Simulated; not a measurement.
# Run report: Ta2O5, geometry relaxation (part 1 of 2)

The run: geometry relaxation of Ta2O5 (C2/c, 14 atoms in the cell). Method and program: DFT PBEsol, scalar-relativistic, plane waves, PAW, no spin polarisation.

The structure derives from an entry of the Crystallography Open Database. It belongs to a series of runs on one base structure; here: cell and atoms relaxed tightly for response.

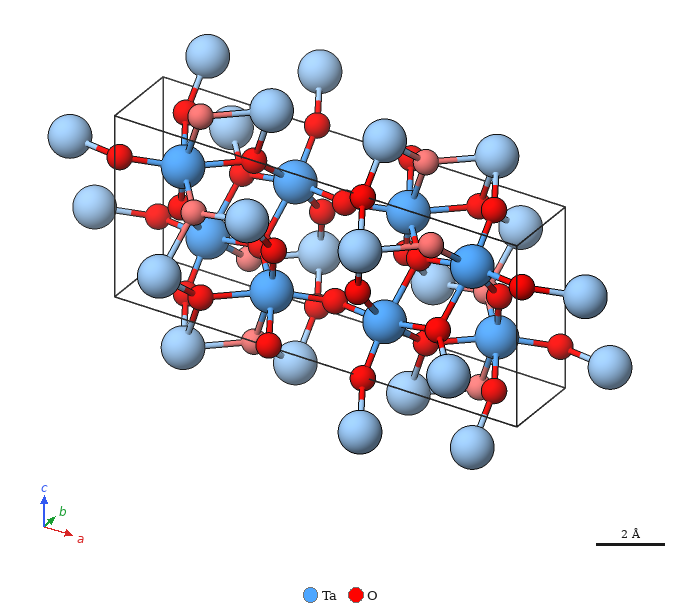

Fig. 1: The input geometry (ball-and-stick view of the cell 2 times as large as that of the calculation, set on its symmetry axes, seen slightly off an axis; neighbours outside the cell are drawn fainter). An atom can appear more than once, as a periodic image.

Results in brief

| quantity | value |
| --- | --- |
| outcome | converged |
| space group (tolerance 0.01 Å) | C2/c (15) |
| electrons treated | 112 |
| free energy | −44849.2488 eV |
| Fermi energy | 8.697 eV |
| gap on the k-point mesh | 3.18 eV |
| pressure | 0.01 GPa |
| final volume | 167.51 Å³ |
| largest force (length of the vector) at the end | under 0.001 eV/Å |
| final cell | a = 6.856 Å, b = 6.856 Å, c = 5.526 Å, α = 102.77°, β = 102.77°, γ = 41.59° |
| hardware | 4 threads of Intel Xeon @ 2.50GHz (Skylake/Cascade Lake), 189 GiB of memory available, shared host |
| wall time | 2.1 min (CPU time 8.1 min) |
| peak memory | 0.89 GiB |

Remarks

Spin–orbit coupling is left out, which matters for Ta.

The input
```yaml
crystal:
  lattice:
    - [6.4083769799, -2.434228996, 0.0334396026]
    - [6.4083769799, 2.434228996, 0.0334396026]
    - [-1.3372861186, 0.0, 5.3616835382]
  atoms:
    - { symbol: Ta, position: [0.895132698, 0.3860080248, 0.7674328741] }
    - { symbol: Ta, position: [0.6139919752, 0.104867302, 0.7325671259] }
    - { symbol: Ta, position: [0.104867302, 0.6139919752, 0.2325671259] }
    - { symbol: Ta, position: [0.3860080248, 0.895132698, 0.2674328741] }
    - { symbol: O, position: [0.8969763349, 0.1030236651, 0.75] }
    - { symbol: O, position: [0.1030236651, 0.8969763349, 0.25] }
    - { symbol: O, position: [0.3364160452, 0.4421329689, 0.5225595937] }
    - { symbol: O, position: [0.5578670311, 0.6635839548, -0.0225595937] }
    - { symbol: O, position: [0.6635839548, 0.5578670311, 0.4774404063] }
    - { symbol: O, position: [0.4421329689, 0.3364160452, 1.0225595937] }
    - { symbol: O, position: [0.8656448336, 0.7240061302, 0.8719488932] }
    - { symbol: O, position: [0.2759938698, 0.1343551664, 0.6280511068] }
    - { symbol: O, position: [0.1343551664, 0.2759938698, 0.1280511068] }
    - { symbol: O, position: [0.7240061302, 0.8656448336, 0.3719488932] }
basis:
  ecutwfc: 420
kpoints:
  mp_grid: { grid: [6, 6, 4] }
hamiltonian:
  xc: pbesol
scf:
  occupations: { method: fixed }
output:
  forces: true
  stress: true
  eigenvalues: true
relax:
  adjacent_minimum: "off"
  f_tol: 0.001
  max_steps: 60
  cell: { stress_tol: 0.01 }
```

Command:
```bash
dft run input.yaml --threads 4 --pin off --max-ram 12288MiB --backend cpu --events-out ev --progress --plain --runs-dir out
```

Output
```
Engine: dft, x86_64-unknown-linux-gnu
Pseudopotentials: kind: paw
Pseudopotential: Ta, paw, valence charge 13, recommended cutoff 420 eV (normal), Ta.paw
Pseudopotential: O, paw, valence charge 6, recommended cutoff 420 eV (normal), O.paw
Functional definition: PBEsol
  exchange = pbesol_x
  correlation = pbesol_c
Crystal: 14 atoms, lattice volume = 167.496 Å³
Basis set: ecut = 420 eV, 3267 PW (Γ), exchange–correlation on 96×96×80 points (8 copies of the dense FFT grid, shifted against one another)
Bands: 70, of which v1, the nominal top of the filled ones, is band 56 counted from 1 (55 counted from 0)
Symmetry: 4 space group operations
Space group: C2/c (ITA 15), of the structure as read, at distance tolerance 5.5e-5 Å
k-points: 47 of 144
Non-local potential: Ta, projectors of the file, l = 0: 3, l = 1: 2, l = 2: 2, l = 3: 1
Non-local potential: O, projectors of the file, l = 0: 2, l = 1: 2, l = 2: 1
PAW form: soft (Blöchl's): semilocal exchange-correlation on the pseudo side does not see the compensation charge
PAW frozen core: Ta, regenerated for the run's functional, and the local potential with it (the file was generated under x = pbe(κ = 0.804, μ = 0.2195149727645171), c = pbe(β = 0.06672455060314922))
PAW frozen core: O, regenerated for the run's functional, and the local potential with it (the file was generated under x = pbe(κ = 0.804, μ = 0.2195149727645171), c = pbe(β = 0.06672455060314922))
PAW one-centre angular grid: Ta, 590 points (default); XC on 64 Gauss nodes
PAW one-centre angular grid: O, 110 points (default); XC on 64 Gauss nodes
Initial density: superposition of atomic densities (neutral atoms: chi_scale 0, normalization atom), corrected by the library's trained network
Initial wavefunctions: pseudopotential atomic-orbital guess
Functional: x = pbesol(κ = 0.804, μ = 0.12345679012345678), c = pbesol(β = 0.046)
SCF iter   1: F=—  HF=-44849.370825 eV  |F-HF|=—  |Δ(HF+E_count)|=         —  Δρ=1.93e-2  dr2=5.50e-1  ethr=1.77e-3  ⟨swp⟩=5.0  Hψ=11629  notcnv=0  defer=558
preconditioner: auto → Resta (q_TF=auto, 2.551 Å⁻¹)  ε∞=6.1  [insulator: Δε(μ)=2.948 eV  Ē_g=11.347 eV  n_scr=40 (ndim 8)  ℏωp=25.7 eV  f_vac=0.043  ε∞_Penn≈6.1]
SCF iter   2: F=—  HF=-44849.254077 eV  |F-HF|=—  |Δ(HF+E_count)|=   1.17e-1  Δρ=5.20e-3  dr2=3.06e-2  ethr=4.92e-4  ⟨swp⟩=2.0  Hψ=5346  notcnv=0  defer=558
SCF iter   3: F=—  HF=-44849.248244 eV  |F-HF|=—  |Δ(HF+E_count)|=   5.83e-3  Δρ=1.52e-3  dr2=2.15e-3  ethr=2.74e-5  ⟨swp⟩=2.0  Hψ=4666  notcnv=0  defer=564
SCF iter   4: F=—  HF=-44849.248736 eV  |F-HF|=—  |Δ(HF+E_count)|=   4.92e-4  Δρ=7.66e-4  dr2=7.94e-4  ethr=1.92e-6  ⟨swp⟩=2.7  Hψ=5407  notcnv=0  defer=564
SCF iter   5: F=—  HF=-44849.248648 eV  |F-HF|=—  |Δ(HF+E_count)|=   8.82e-5  Δρ=1.41e-4  dr2=2.91e-5  ethr=7.09e-7  ⟨swp⟩=2.0  Hψ=4609  notcnv=0  defer=351
SCF iter   6: F=—  HF=-44849.248787 eV  |F-HF|=—  |Δ(HF+E_count)|=   1.40e-4  Δρ=5.72e-5  dr2=6.36e-6  ethr=2.60e-8  ⟨swp⟩=2.0  Hψ=4828  notcnv=0  defer=349
SCF iter   7: F=—  HF=-44849.248787 eV  |F-HF|=—  |Δ(HF+E_count)|=   2.86e-7  Δρ=1.99e-5  dr2=9.36e-7  ethr=5.68e-9  ⟨swp⟩=2.0  Hψ=3896  notcnv=0  defer=349
SCF iter   8: F=—  HF=-44849.248787 eV  |F-HF|=—  |Δ(HF+E_count)|=   1.01e-7  Δρ=1.18e-5  dr2=1.95e-7  ethr=8.36e-10  ⟨swp⟩=2.0  Hψ=4621  notcnv=0  defer=349
SCF iter   9: F=-44849.248787 eV  HF=-44849.248787 eV  |F-HF|=4.29e-10  |Δ(HF+E_count)|=   2.75e-8  Δρ=2.50e-6  dr2=1.29e-8  ethr=8.93e-11  ⟨swp⟩=12.1  Hψ=14599  notcnv=0
SCF 1 converged in 9 iterations: F = -44849.248787 eV  dr2 = 1.29e-8
  greatest PAW one-centre occupation: 1.000 electrons in one spin orbital (limit 2), on the Ta atom at site 3 (counted from 0), in its partial waves of l = 0
relax step   1: F+E_penalty+E_count = -44849.24878720 eV  Δ(F+E_penalty+E_count) = +0.000e0 eV  max|allowed force component| = 3.830e-3 eV/Å  Δτ_max = 0.0000 Å  P = -0.009 GPa  Ω = 167.496 Å³  (9 SCF iters, dr2 threshold 1.00e-7 eV, accepted)
Crystal: 14 atoms, lattice volume = 167.499 Å³
Initial density: handed on by an earlier stage of this run
Initial wavefunctions: those handed on with the density
iter 1 solved again at ethr=2.19e-9 eV; its pass at ethr=3.10e-3 eV (dr2=2.46e-6 eV) is discarded
SCF iter   1: F=—  HF=-44849.248782 eV  |F-HF|=—  |Δ(HF+E_count)|=         —  Δρ=5.66e-5  dr2=2.40e-6  ethr=2.19e-9  ⟨swp⟩=3.0  Hψ=12513  notcnv=0  defer=341
preconditioner: auto → Resta (q_TF=auto, 2.551 Å⁻¹)  ε∞=6.0  [insulator: Δε(μ)=3.185 eV  Ē_g=11.491 eV  n_scr=40 (ndim 8)  ℏωp=25.7 eV  f_vac=0.041  ε∞_Penn≈6.0]
SCF iter   2: F=—  HF=-44849.248782 eV  |F-HF|=—  |Δ(HF+E_count)|=   3.71e-8  Δρ=2.90e-5  dr2=6.08e-7  ethr=2.14e-9  ⟨swp⟩=2.0  Hψ=4114  notcnv=0  defer=341
SCF iter   3: F=—  HF=-44849.248782 eV  |F-HF|=—  |Δ(HF+E_count)|=   3.16e-8  Δρ=1.39e-5  dr2=2.30e-7  ethr=5.43e-10  ⟨swp⟩=2.0  Hψ=4599  notcnv=0  defer=341
SCF iter   4: F=—  HF=-44849.248782 eV  |F-HF|=—  |Δ(HF+E_count)|=   3.04e-8  Δρ=2.00e-6  dr2=6.03e-9  ethr=2.05e-10  ⟨swp⟩=2.0  Hψ=4511  notcnv=0  defer=341
SCF iter   5: F=-44849.248782 eV  HF=-44849.248782 eV  |F-HF|=5.82e-11  |Δ(HF+E_count)|=   1.05e-9  Δρ=4.86e-7  dr2=3.73e-10  ethr=1.02e-12  ⟨swp⟩=9.3  Hψ=16362  notcnv=0
SCF 2 converged in 5 iterations: F = -44849.248782 eV  dr2 = 3.73e-10
relax step   2: F+E_penalty+E_count = -44849.24878160 eV  Δ(F+E_penalty+E_count) = +5.604e-6 eV  max|allowed force component| = 2.468e-3 eV/Å  Δτ_max = 0.0005 Å  P = +0.001 GPa  Ω = 167.499 Å³  energy of the carried Pulay correction = -1.265e-5 eV  (5 SCF iters, dr2 threshold 1.15e-9 eV, accepted)
Crystal: 14 atoms, lattice volume = 167.520 Å³
Basis set: ecut = 420 eV, 3269 PW (Γ), exchange–correlation on 96×96×80 points (8 copies of the dense FFT grid, shifted against one another)
iter 1 solved again at ethr=9.18e-9 eV; its pass at ethr=3.10e-3 eV (dr2=1.03e-5 eV) is discarded
SCF iter   1: F=—  HF=-44849.248561 eV  |F-HF|=—  |Δ(HF+E_count)|=         —  Δρ=1.23e-4  dr2=1.07e-5  ethr=9.18e-9  ⟨swp⟩=2.0  Hψ=11693  notcnv=0  defer=349
preconditioner: auto → Resta (q_TF=auto, 2.551 Å⁻¹)  ε∞=6.0  [insulator: Δε(μ)=3.183 eV  Ē_g=11.491 eV  n_scr=40 (ndim 8)  ℏωp=25.7 eV  f_vac=0.041  ε∞_Penn≈6.0]
SCF iter   2: F=—  HF=-44849.248563 eV  |F-HF|=—  |Δ(HF+E_count)|=   2.44e-6  Δρ=6.32e-5  dr2=2.72e-6  ethr=9.18e-9  ⟨swp⟩=2.4  Hψ=4634  notcnv=0  defer=349
SCF iter   3: F=—  HF=-44849.248689 eV  |F-HF|=—  |Δ(HF+E_count)|=   1.26e-4  Δρ=2.93e-5  dr2=1.12e-6  ethr=2.43e-9  ⟨swp⟩=2.0  Hψ=4599  notcnv=0  defer=349
SCF iter   4: F=—  HF=-44849.248689 eV  |F-HF|=—  |Δ(HF+E_count)|=   1.89e-7  Δρ=4.49e-6  dr2=3.00e-8  ethr=9.96e-10  ⟨swp⟩=2.0  Hψ=4561  notcnv=0  defer=349
SCF iter   5: F=—  HF=-44849.248689 eV  |F-HF|=—  |Δ(HF+E_count)|=   4.48e-9  Δρ=2.55e-6  dr2=8.75e-9  ethr=2.68e-11  ⟨swp⟩=2.0  Hψ=5146  notcnv=0  defer=349
SCF iter   6: F=—  HF=-44849.248689 eV  |F-HF|=—  |Δ(HF+E_count)|=   1.38e-9  Δρ=6.22e-7  dr2=6.15e-10  ethr=7.81e-12  ⟨swp⟩=2.0  Hψ=4821  notcnv=0  defer=349
SCF iter   7: F=-44849.248689 eV  HF=-44849.248689 eV  |F-HF|=7.28e-12  |Δ(HF+E_count)|=  2.33e-10  Δρ=1.74e-7  dr2=5.29e-11  ethr=1.00e-12  ⟨swp⟩=9.4  Hψ=15743  notcnv=0
SCF 3 converged in 7 iterations: F = -44849.248689 eV  dr2 = 5.29e-11
relax step   3: F+E_penalty+E_count = -44849.24868906 eV  Δ(F+E_penalty+E_count) = +9.254e-5 eV  max|allowed force component| = 1.429e-3 eV/Å  Δτ_max = 0.0010 Å  P = +0.002 GPa  Ω = 167.520 Å³  energy of the carried Pulay correction = -1.115e-4 eV  (7 SCF iters, dr2 threshold 3.81e-10 eV, accepted)
Crystal: 14 atoms, lattice volume = 167.522 Å³
iter 1 solved again at ethr=5.61e-10 eV; its pass at ethr=3.10e-3 eV (dr2=6.28e-7 eV) is discarded
SCF iter   1: F=—  HF=-44849.248678 eV  |F-HF|=—  |Δ(HF+E_count)|=         —  Δρ=2.67e-5  dr2=7.26e-7  ethr=5.61e-10  ⟨swp⟩=2.2  Hψ=11705  notcnv=0
SCF iter   2: F=—  HF=-44849.248678 eV  |F-HF|=—  |Δ(HF+E_count)|=   9.36e-9  Δρ=1.39e-5  dr2=1.86e-7  ethr=5.61e-10  ⟨swp⟩=2.6  Hψ=5347  notcnv=0
SCF iter   3: F=—  HF=-44849.248678 eV  |F-HF|=—  |Δ(HF+E_count)|=   3.42e-8  Δρ=6.75e-6  dr2=6.40e-8  ethr=1.66e-10  ⟨swp⟩=2.0  Hψ=4625  notcnv=0
SCF iter   4: F=—  HF=-44849.248678 eV  |F-HF|=—  |Δ(HF+E_count)|=   1.16e-8  Δρ=1.20e-6  dr2=2.22e-9  ethr=5.72e-11  ⟨swp⟩=2.0  Hψ=4459  notcnv=0
SCF iter   5: F=—  HF=-44849.248678 eV  |F-HF|=—  |Δ(HF+E_count)|=  2.55e-10  Δρ=2.96e-7  dr2=1.58e-10  ethr=1.98e-12  ⟨swp⟩=2.1  Hψ=4736  notcnv=0
SCF iter   6: F=-44849.248678 eV  HF=-44849.248678 eV  |F-HF|=4.37e-11  |Δ(HF+E_count)|=  4.37e-11  Δρ=2.15e-7  dr2=6.25e-11  ethr=1.00e-12  ⟨swp⟩=8.7  Hψ=15356  notcnv=0
SCF 4 converged in 6 iterations: F = -44849.248678 eV  dr2 = 6.25e-11
relax step   4: F+E_penalty+E_count = -44849.24867828 eV  Δ(F+E_penalty+E_count) = +1.078e-5 eV  max|allowed force component| = 1.404e-3 eV/Å  Δτ_max = 0.0002 Å  P = -0.004 GPa  Ω = 167.522 Å³  energy of the carried Pulay correction = -1.233e-4 eV  (6 SCF iters, dr2 threshold 1.28e-10 eV, accepted)
Crystal: 14 atoms, lattice volume = 167.516 Å³
iter 1 solved again at ethr=2.36e-10 eV; its pass at ethr=3.10e-3 eV (dr2=2.65e-7 eV) is discarded
SCF iter   1: F=—  HF=-44849.248707 eV  |F-HF|=—  |Δ(HF+E_count)|=         —  Δρ=1.55e-5  dr2=2.85e-7  ethr=2.36e-10  ⟨swp⟩=2.6  Hψ=11751  notcnv=0
SCF iter   2: F=—  HF=-44849.248707 eV  |F-HF|=—  |Δ(HF+E_count)|=   5.79e-8  Δρ=8.22e-6  dr2=7.14e-8  ethr=2.36e-10  ⟨swp⟩=2.3  Hψ=4796  notcnv=0
SCF iter   3: F=—  HF=-44849.248707 eV  |F-HF|=—  |Δ(HF+E_count)|=   1.22e-8  Δρ=3.92e-6  dr2=2.24e-8  ethr=6.37e-11  ⟨swp⟩=2.0  Hψ=4595  notcnv=0
SCF iter   4: F=—  HF=-44849.248707 eV  |F-HF|=—  |Δ(HF+E_count)|=   4.10e-9  Δρ=7.75e-7  dr2=8.32e-10  ethr=2.00e-11  ⟨swp⟩=2.0  Hψ=4542  notcnv=0
SCF iter   5: F=—  HF=-44849.248707 eV  |F-HF|=—  |Δ(HF+E_count)|=  2.62e-10  Δρ=5.57e-7  dr2=4.80e-10  ethr=1.00e-12  ⟨swp⟩=7.6  Hψ=15949  notcnv=0
SCF iter   6: F=-44849.248707 eV  HF=-44849.248707 eV  |F-HF|=5.82e-11  |Δ(HF+E_count)|=  8.73e-11  Δρ=1.12e-7  dr2=2.02e-11  ethr=1.00e-12  ⟨swp⟩=4.0  Hψ=11898  notcnv=0
SCF 5 converged in 6 iterations: F = -44849.248707 eV  dr2 = 2.02e-11
relax step   5: F+E_penalty+E_count = -44849.24870668 eV  Δ(F+E_penalty+E_count) = -2.840e-5 eV  max|allowed force component| = 1.601e-3 eV/Å  Δτ_max = 0.0002 Å  P = -0.003 GPa  Ω = 167.516 Å³  energy of the carried Pulay correction = -9.524e-5 eV  (6 SCF iters, dr2 threshold 1.23e-10 eV, accepted)
Crystal: 14 atoms, lattice volume = 167.513 Å³
iter 1 solved again at ethr=9.97e-11 eV; its pass at ethr=3.10e-3 eV (dr2=1.12e-7 eV) is discarded
SCF iter   1: F=—  HF=-44849.248725 eV  |F-HF|=—  |Δ(HF+E_count)|=         —  Δρ=1.14e-5  dr2=1.29e-7  ethr=9.97e-11  ⟨swp⟩=3.0  Hψ=13726  notcnv=0
SCF iter   2: F=—  HF=-44849.248725 eV  |F-HF|=—  |Δ(HF+E_count)|=   9.88e-8  Δρ=5.04e-6  dr2=3.06e-8  ethr=9.97e-11  ⟨swp⟩=2.0  Hψ=4572  notcnv=0
SCF iter   3: F=—  HF=-44849.248725 eV  |F-HF|=—  |Δ(HF+E_count)|=   6.86e-9  Δρ=2.34e-6  dr2=6.67e-9  ethr=2.73e-11  ⟨swp⟩=2.0  Hψ=4330  notcnv=0
SCF iter   4: F=—  HF=-44849.248725 eV  |F-HF|=—  |Δ(HF+E_count)|=   1.27e-9  Δρ=4.87e-7  dr2=6.62e-10  ethr=5.95e-12  ⟨swp⟩=2.0  Hψ=4607  notcnv=0
SCF iter   5: F=—  HF=-44849.248725 eV  |F-HF|=—  |Δ(HF+E_count)|=  1.09e-10  Δρ=4.77e-7  dr2=3.04e-10  ethr=1.00e-12  ⟨swp⟩=7.5  Hψ=15012  notcnv=0
SCF iter   6: F=-44849.248725 eV  HF=-44849.248725 eV  |F-HF|=7.28e-12  |Δ(HF+E_count)|=  2.91e-11  Δρ=9.03e-8  dr2=1.22e-11  ethr=1.00e-12  ⟨swp⟩=4.2  Hψ=10350  notcnv=0
SCF 6 converged in 6 iterations: F = -44849.248725 eV  dr2 = 1.22e-11
relax step   6: F+E_penalty+E_count = -44849.24872531 eV  Δ(F+E_penalty+E_count) = -1.863e-5 eV  max|allowed force component| = 3.620e-4 eV/Å  Δτ_max = 0.0001 Å  P = +0.005 GPa  Ω = 167.513 Å³  energy of the carried Pulay correction = -7.674e-5 eV  (6 SCF iters, dr2 threshold 1.60e-10 eV, accepted)
Initial wavefunctions: pseudopotential atomic-orbital guess (no wavefunctions were taken with the density)
iter 1 solved again at ethr=2.79e-8 eV; its pass at ethr=3.10e-3 eV (dr2=3.12e-5 eV) is discarded
SCF iter   1: F=—  HF=-44849.248671 eV  |F-HF|=—  |Δ(HF+E_count)|=         —  Δρ=3.41e-5  dr2=4.12e-8  ethr=2.79e-8  ⟨swp⟩=4.0  Hψ=21613  notcnv=0  defer=564
preconditioner: auto → Resta (q_TF=auto, 2.551 Å⁻¹)  ε∞=6.0  [insulator: Δε(μ)=3.183 eV  Ē_g=11.498 eV  n_scr=40 (ndim 8)  ℏωp=25.7 eV  f_vac=0.041  ε∞_Penn≈6.0]
SCF iter   2: F=—  HF=-44849.248811 eV  |F-HF|=—  |Δ(HF+E_count)|=   1.41e-4  Δρ=1.73e-5  dr2=1.07e-8  ethr=3.68e-11  ⟨swp⟩=2.9  Hψ=5575  notcnv=0  defer=486
SCF iter   3: F=—  HF=-44849.248815 eV  |F-HF|=—  |Δ(HF+E_count)|=   3.97e-6  Δρ=1.40e-6  dr2=2.07e-9  ethr=9.58e-12  ⟨swp⟩=2.0  Hψ=4349  notcnv=0  defer=486
SCF iter   4: F=—  HF=-44849.248815 eV  |F-HF|=—  |Δ(HF+E_count)|=   4.01e-9  Δρ=1.49e-7  dr2=1.99e-11  ethr=1.85e-12  ⟨swp⟩=2.0  Hψ=4656  notcnv=0  defer=486
SCF iter   5: F=-44849.248815 eV  HF=-44849.248815 eV  |F-HF|=1.46e-11  |Δ(HF+E_count)|=  1.46e-11  Δρ=4.52e-8  dr2=1.22e-12  ethr=1.00e-12  ⟨swp⟩=14.0  Hψ=18199  notcnv=0
SCF 7 converged in 5 iterations: F = -44849.248815 eV  dr2 = 1.22e-12
relax step   7: F+E_penalty+E_count = -44849.24881505 eV  Δ(F+E_penalty+E_count) = -8.974e-5 eV  max|allowed force component| = 3.595e-4 eV/Å  Δτ_max = 0.0000 Å  P = +0.006 GPa  Ω = 167.513 Å³  stress off target by 7.80e-3 GPa  SCF on the basis re-selected at this cell (its energy is not comparable with the rows above)  (5 SCF iters)
```

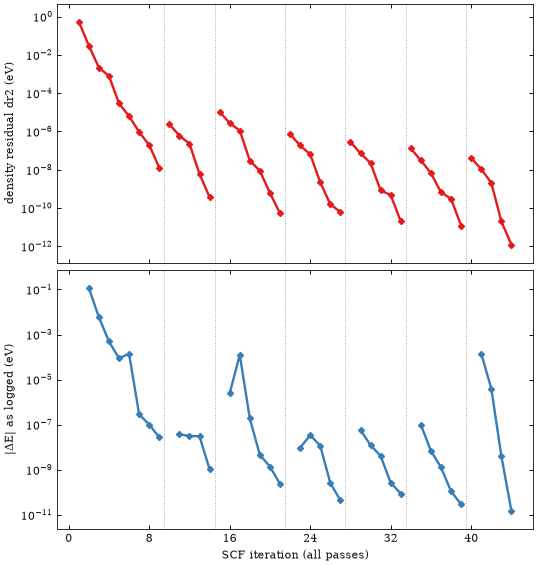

Fig. 2: Convergence of the self-consistent field: density residual dr2 and size of the energy change against the SCF iteration. The dotted lines part the SCF passes of the relaxation: geometry steps, rejected trials and re-solves on a re-selected basis. The 7 passes take 5 to 9 iterations each, 44 in all.

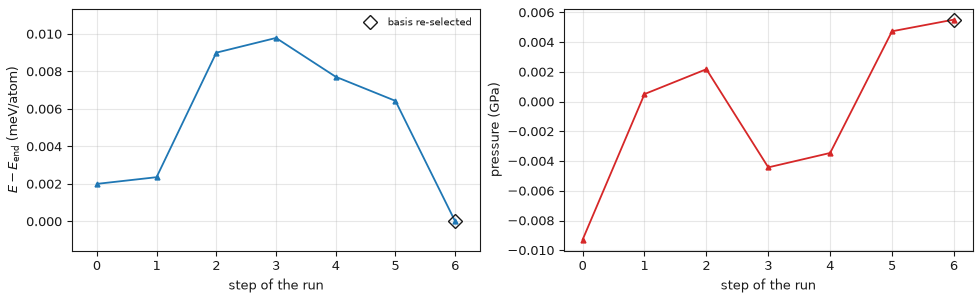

Fig. 3: Progress of the relaxation, step by step (the first geometry is step 0 here and step 1 in the log). Over 5 geometry steps the energy rises by next to nothing (0.0 meV per atom). Largest force component: 0.0038 eV/Å at the start, 0.00036 eV/Å at the end. Pressure: −0.01 GPa at the start and 0.01 GPa at the end. No atom moves by more than 0.005 Å relative to the cell. A last SCF at the same geometry on a re-selected plane-wave basis shifts the energy by next to nothing (0.0 meV per atom).
